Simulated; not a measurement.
**SnH₂ (triplet): correlated methods under varied settings at distance Sn1–H2 = 1.715 Å**

What do other methods and options give for SnH₂ (triplet) at this geometry, and how long do they take?

Program: an electronic-structure code, Gaussian basis. Level of theory: the settings change from run to run. These are calculated values, not measurements.

19 further runs of the same task are left out: 16 that didn't finish, 3 set aside as unsound or not needed.

### Step 1. What is computed

The geometry derives from a PBE0/def2-TZVP stationary point (not a proven minimum). One bond is set to the value named and the two fragments are kept rigid. No spin-orbit coupling is included. Elements past krypton take def2 core potentials.

3 atoms, charge 0, spin multiplicity 3.

Atoms are counted from 1 here; the program's logs count them from 0.

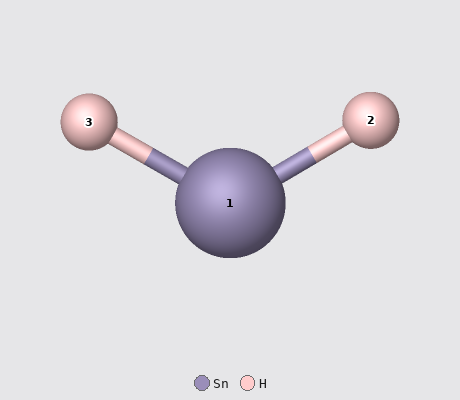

The structure; tin purple, hydrogen pink; atoms are numbered from 1 in the order of the file.

### Step 2. NEVPT2(4,3)/def2-SVP

File in.yaml:

```yaml
crystal:
  periodic: [false, false, false]
  atoms:
    - {symbol: Sn, position_ang: [0.000000, -0.014391, 0.000000]}
    - {symbol: H, position_ang: [0.000000, 0.847453, -1.482753]}
    - {symbol: H, position_ang: [0.000000, 0.847453, 1.482753]}
basis:
  gaussian: {orbitals: def2-SVP}
magnetization: {spin_polarized: false, initial_magnetization: 2}
hamiltonian: {pseudopotentials: {relativity: none}}
correlation: {method: sc_nevpt2, electrons: valence, active_space: {window: {electrons: 4, orbitals: 3}, states: [{multiplicity: 3, weights: [1, 1, 0.5]}]}}
scf: {lower_state_search: light}
```

Started as:

```console
> dft run in.yaml --threads 1 --pin off --events-out ev --progress --plain --max-ram 2393MiB
```

The log of the run:

```text
Functional definition: HF
  name "HF"
  cite "Fock, Z. Phys. 61, 126 (1930) doi:10.1007/BF01340294"
  parent pbe
  exchange = exact_x
  correlation = 0
764 factors; integrals over basis functions are off by at most 1.4e-7 eV
mean field evaluation 1: about -5834.7817 eV, gradient 6.7e0 eV
mean field evaluation 2: about -5834.7866 eV, gradient 6.7e0 eV
mean field evaluation 4: about -5835.3174 eV, gradient 8.8e-1 eV
mean field evaluation 8: about -5835.3252 eV, gradient 2.5e-3 eV
mean field -5835.32522172 eV, -214.4442465727 hartree, gradient 5.6e-7 eV, S^2 2.000000; 0 other end points of the search recorded, 0 dependent functions left out
reference -5835.32522172 eV, -214.4442465727 hartree; 13, 11 occupied and 23, 25 virtual orbitals, 764 factors
state -5835.06789981 eV, -214.4347901669 hartree
state -5830.34159792 eV, -214.2611017760 hartree
state -5828.87701545 eV, -214.2072793629 hartree
state -5835.06789981 eV, -214.4347901669 hartree; corrected -5837.74126260 eV, -214.5330344373 hartree
state -5830.34159792 eV, -214.2611017760 hartree; corrected -5833.58839780 eV, -214.3804194711 hartree
state -5828.87701545 eV, -214.2072793629 hartree; corrected -5831.92551280 eV, -214.3193095743 hartree
Total energy: -5834.91696672 eV, -214.4292434782 hartree
```

Wall time 1.4 s (1 thread of Intel Xeon Platinum 8259CL at 2.50GHz, shared host).

From the report: 2 determinants; active occupations (of the averaged states) 1.40, 1.40, 1.20.

### Step 3. CASSCF(4,7)/def2-mTZVP

File in.yaml:

```yaml
crystal:
  periodic: [false, false, false]
  atoms:
    - {symbol: Sn, position_ang: [0.000000, -0.014391, 0.000000]}
    - {symbol: H, position_ang: [0.000000, 0.847453, -1.482753]}
    - {symbol: H, position_ang: [0.000000, 0.847453, 1.482753]}
basis:
  gaussian: {orbitals: def2-mTZVP}
magnetization: {spin_polarized: false, initial_magnetization: 2}
correlation: {active_space: {window: {electrons: 4, orbitals: 7}}}
scf: {lower_state_search: off}
output: {forces: true}
```

Launched as before.

The log of the run:

```text
Functional definition: HF
  name "HF"
  cite "Fock, Z. Phys. 61, 126 (1930) doi:10.1007/BF01340294"
  parent pbe
  exchange = exact_x
  correlation = 0
these checks for a lower state are left out or cut short: stability, starts, cluster_reference, orbital_swaps, neighbouring_geometries, increment
504 factors; integrals over basis functions are off by at most 2.2e-4 eV
mean field evaluation 1: about -5834.6681 eV, gradient 7.0e0 eV
mean field evaluation 2: about -5834.7006 eV, gradient 7.0e0 eV
mean field evaluation 4: about -5835.3259 eV, gradient 1.3e0 eV
mean field evaluation 8: about -5835.3419 eV, gradient 4.6e-3 eV
mean field -5835.34189600 eV, -214.4448593414 hartree, gradient 3.7e-6 eV, S^2 2.000000; 0 other end points of the search recorded, 0 dependent functions left out
reference -5835.34189600 eV, -214.4448593414 hartree; 13, 11 occupied and 29, 31 virtual orbitals, 504 factors
state -5836.05471837 eV, -214.4710550800 hartree
the calculation of the forces begins
WARN: the results are in doubt because the forces break the atoms' symmetry
Total energy: -5836.05471837 eV, -214.4710550800 hartree
Atom 0 at     0.000000    -0.014391     0.000000 Å, force    -0.000000    -0.173123     0.349090 eV/Å
Atom 1 at     0.000000     0.847453    -1.482753 Å, force     0.000000     0.188015    -0.248785 eV/Å
Atom 2 at     0.000000     0.847453     1.482753 Å, force     0.000000    -0.014892    -0.100305 eV/Å
Dipole moment:     0.000000    -0.072882    -0.041093 e Å
In doubt: the forces break the atoms' symmetry
Checks for a lower state left out: stability, starts, cluster_reference, orbital_swaps, neighbouring_geometries, increment
```

It took 2.3 s on 1 thread of Intel Xeon Platinum 8259CL at 2.50GHz, shared host.

From the report: 441 determinants; active occupations 1.96, 1.00, 1.00, 0.03, 0.01, 0.00, 0.00. Mind the lines of doubt at the end of the log.

### Step 4. BCCD(T) on UHF/def2-SVP

File in.yaml:

```yaml
crystal:
  periodic: [false, false, false]
  atoms:
    - {symbol: Sn, position_ang: [0.000000, -0.014391, 0.000000]}
    - {symbol: H, position_ang: [0.000000, 0.847453, -1.482753]}
    - {symbol: H, position_ang: [0.000000, 0.847453, 1.482753]}
basis:
  gaussian: {orbitals: def2-SVP}
magnetization: {spin_polarized: true, initial_magnetization: 2}
correlation: {method: bccd_t, electrons: outside_noble_gas}
```

Same command.

The log of the run:

```text
Functional definition: HF
  name "HF"
  cite "Fock, Z. Phys. 61, 126 (1930) doi:10.1007/BF01340294"
  parent pbe
  exchange = exact_x
  correlation = 0
444 factors; integrals over basis functions are off by at most 5.0e-4 eV
mean field evaluation 1: about -5834.8331 eV, gradient 5.8e0 eV
mean field evaluation 2: about -5834.8386 eV, gradient 5.8e0 eV
mean field evaluation 4: about -5835.3694 eV, gradient 7.4e-1 eV
mean field evaluation 8: about -5835.3847 eV, gradient 4.4e-3 eV
mean field evaluation 16: about -5835.3622 eV, gradient 7.4e-1 eV
mean field -5835.38466975 eV, -214.4464312475 hartree, gradient 7.8e-7 eV, S^2 2.004965; 0 other end points of the search recorded, 0 dependent functions left out
9 core orbitals not correlated: weight in the atoms' cores, before any rotation towards them, 0.999 or more for the frozen orbitals, at most 0.001 for the correlated occupied ones
reference -5835.38466975 eV, -214.4464312475 hartree; 4, 2 occupied and 23, 25 virtual orbitals, 444 factors
second order -1.69606823 eV of doubles, -0.00000000 eV of singles
cycle   1  -2.07406742 eV  change   -3.8e-1 eV  update   5.2e-2
cycle   2  -2.23293573 eV  change   -1.6e-1 eV  update   2.2e-2
cycle   3  -2.23715052 eV  change   -4.2e-3 eV  update   6.5e-3
cycle   4  -2.23758679 eV  change   -4.4e-4 eV  update   1.8e-3
cycle   5  -2.23707365 eV  change    5.1e-4 eV  update   6.5e-4
cycle   6  -2.23702535 eV  change    4.8e-5 eV  update   2.2e-4
cycle   7  -2.23714320 eV  change   -1.2e-4 eV  update   6.5e-5
cycle   8  -2.23711609 eV  change    2.7e-5 eV  update   2.3e-5
cycle   9  -2.23710870 eV  change    7.4e-6 eV  update   8.9e-6
cycle  10  -2.23711206 eV  change   -3.4e-6 eV  update   3.0e-6
perturbative correction -0.04619270 eV, -0.0016975504 hartree
Total energy: -5837.66797451 eV, -214.5303411498 hartree
```

Run time: 1.1 s. Hardware: 1 thread of Intel Xeon Platinum 8259CL at 2.50GHz, shared host.

From the report: ⟨S²⟩ of the determinant 2.005 (pure triplet: 2.00); correlation -2.2833 eV; largest double amplitude 0.06.

### Step 5. BCCD on ROHF/def2-SVP

Edit in.yaml of step 4 so:

```diff
@@ -8,3 +8,4 @@
   gaussian: {orbitals: def2-SVP}
-magnetization: {spin_polarized: true, initial_magnetization: 2}
-correlation: {method: bccd_t, electrons: outside_noble_gas}
+magnetization: {spin_polarized: false, initial_magnetization: 2}
+correlation: {method: bccd, electrons: outside_noble_gas}
+accuracy: high
```

Launched as before.

The log of the run:

```text
Functional definition: HF
  name "HF"
  cite "Fock, Z. Phys. 61, 126 (1930) doi:10.1007/BF01340294"
  parent pbe
  exchange = exact_x
  correlation = 0
825 factors; integrals over basis functions are off by at most 2.5e-9 eV
mean field evaluation 1: about -5834.7569 eV, gradient 6.7e0 eV
mean field evaluation 2: about -5834.7856 eV, gradient 6.7e0 eV
mean field evaluation 4: about -5835.3169 eV, gradient 8.8e-1 eV
mean field evaluation 8: about -5835.3246 eV, gradient 1.8e-1 eV
mean field evaluation 16: about -5835.3252 eV, gradient 2.2e-8 eV
mean field -5835.32522175 eV, -214.4442465738 hartree, gradient 2.2e-8 eV, S^2 2.000000; 0 other end points of the search recorded, 0 dependent functions left out
mean field evaluation 32: about -5835.3844 eV, gradient 8.7e-2 eV
9 core orbitals not correlated: weight in the atoms' cores, before any rotation towards them, 0.999 or more for the frozen orbitals, at most 0.001 for the correlated occupied ones
reference -5835.32522175 eV, -214.4442465738 hartree; 4, 2 occupied and 23, 25 virtual orbitals, 825 factors
second order -1.70985542 eV of doubles, -0.02513157 eV of singles
cycle   1  -2.11618229 eV  change   -3.8e-1 eV  update   5.2e-2
cycle   2  -2.27230684 eV  change   -1.6e-1 eV  update   2.2e-2
cycle   3  -2.27748950 eV  change   -5.2e-3 eV  update   6.8e-3
cycle   4  -2.27764873 eV  change   -1.6e-4 eV  update   1.9e-3
cycle   5  -2.27699077 eV  change    6.6e-4 eV  update   6.7e-4
cycle   6  -2.27696975 eV  change    2.1e-5 eV  update   2.3e-4
cycle   7  -2.27709263 eV  change   -1.2e-4 eV  update   7.4e-5
cycle   8  -2.27705589 eV  change    3.7e-5 eV  update   2.6e-5
cycle   9  -2.27705154 eV  change    4.4e-6 eV  update   9.8e-6
cycle  10  -2.27705445 eV  change   -2.9e-6 eV  update   3.2e-6
cycle  11  -2.27705514 eV  change   -6.9e-7 eV  update   1.1e-6
cycle  12  -2.27705463 eV  change    5.2e-7 eV  update   4.0e-7
cycle  13  -2.27705470 eV  change   -7.5e-8 eV  update   1.0e-7
cycle  14  -2.27705474 eV  change   -4.0e-8 eV  update   2.8e-8
cycle  15  -2.27705474 eV  change    2.5e-9 eV  update   1.5e-8
cycle  16  -2.27705463 eV  change    1.2e-7 eV  update   8.0e-8
cycle  17  -2.27705457 eV  change    5.7e-8 eV  update   2.5e-8
cycle  18  -2.27705456 eV  change    5.4e-9 eV  update   5.8e-9
cycle  19  -2.27705456 eV  change   8.8e-10 eV  update   1.3e-9
cycle  20  -2.27705456 eV  change   3.3e-10 eV  update  3.7e-10
Total energy: -5837.60227631 eV, -214.5279267855 hartree
```

It took 2.2 s on 1 thread of Intel Xeon Platinum 8259CL at 2.50GHz, shared host.

From the report: correlation -2.2771 eV; largest double amplitude 0.06.

### Step 6. BCCD(T) on UHF/def2-SVPD

File in.yaml:

```yaml
crystal:
  periodic: [false, false, false]
  atoms:
    - {symbol: Sn, position_ang: [0.000000, -0.014391, 0.000000]}
    - {symbol: H, position_ang: [0.000000, 0.847453, -1.482753]}
    - {symbol: H, position_ang: [0.000000, 0.847453, 1.482753]}
basis:
  gaussian: {orbitals: def2-SVPD}
magnetization: {spin_polarized: true, initial_magnetization: 2}
correlation: {method: bccd_t, electrons: valence}
output: {forces: true}
```

The command is unchanged.

The log of the run:

```text
Functional definition: HF
  name "HF"
  cite "Fock, Z. Phys. 61, 126 (1930) doi:10.1007/BF01340294"
  parent pbe
  exchange = exact_x
  correlation = 0
584 factors; integrals over basis functions are off by at most 2.8e-4 eV
mean field evaluation 1: about -5834.8164 eV, gradient 5.8e0 eV
mean field evaluation 2: about -5834.8241 eV, gradient 5.8e0 eV
mean field evaluation 4: about -5835.3818 eV, gradient 8.0e-1 eV
mean field evaluation 8: about -5835.3999 eV, gradient 8.7e-2 eV
mean field evaluation 16: about -5835.3713 eV, gradient 8.0e-1 eV
mean field -5835.40018128 eV, -214.4470012859 hartree, gradient 3.7e-6 eV, S^2 2.005732; 0 other end points of the search recorded, 0 dependent functions left out
4 core orbitals not correlated: weight in the atoms' cores, before any rotation towards them, 1.000 or more for the frozen orbitals, at most 0.000 for the correlated occupied ones
reference -5835.40018128 eV, -214.4470012859 hartree; 9, 7 occupied and 35, 37 virtual orbitals, 584 factors
second order -2.54375174 eV of doubles, -0.00000000 eV of singles
cycle   1  -2.94140671 eV  change   -4.0e-1 eV  update   5.7e-2
cycle   2  -3.11240991 eV  change   -1.7e-1 eV  update   2.4e-2
cycle   3  -3.12430295 eV  change   -1.2e-2 eV  update   8.3e-3
cycle   4  -3.12263156 eV  change    1.7e-3 eV  update   3.3e-3
cycle   5  -3.12211712 eV  change    5.1e-4 eV  update   1.1e-3
cycle   6  -3.12203202 eV  change    8.5e-5 eV  update   3.0e-4
cycle   7  -3.12213681 eV  change   -1.0e-4 eV  update   1.0e-4
cycle   8  -3.12215500 eV  change   -1.8e-5 eV  update   3.6e-5
cycle   9  -3.12214024 eV  change    1.5e-5 eV  update   1.4e-5
cycle  10  -3.12214250 eV  change   -2.3e-6 eV  update   5.4e-6
cycle  11  -3.12214236 eV  change    1.4e-7 eV  update   1.9e-6
cycle  12  -3.12214251 eV  change   -1.5e-7 eV  update   6.6e-7
perturbative correction -0.09028345 eV, -0.0033178557 hartree
the calculation of the forces begins
Total energy: -5838.61260725 eV, -214.5650557628 hartree
Atom 0 at     0.000000    -0.014391     0.000000 Å, force    -0.000000    -0.060276    -0.000000 eV/Å
Atom 1 at     0.000000     0.847453    -1.482753 Å, force    -0.000000     0.030138    -0.012405 eV/Å
Atom 2 at     0.000000     0.847453     1.482753 Å, force     0.000000     0.030138     0.012405 eV/Å
Dipole moment:     0.000000    -0.059826    -0.000000 e Å
```

Run time: 12 s. Hardware: 1 thread of Intel Xeon Platinum 8259CL at 2.50GHz, shared host; peak memory 0.29 GiB.

From the report: ⟨S²⟩ of the determinant 2.006 (pure triplet: 2.00); correlation -3.2124 eV; largest double amplitude 0.04.

[end of part 1 of 2]
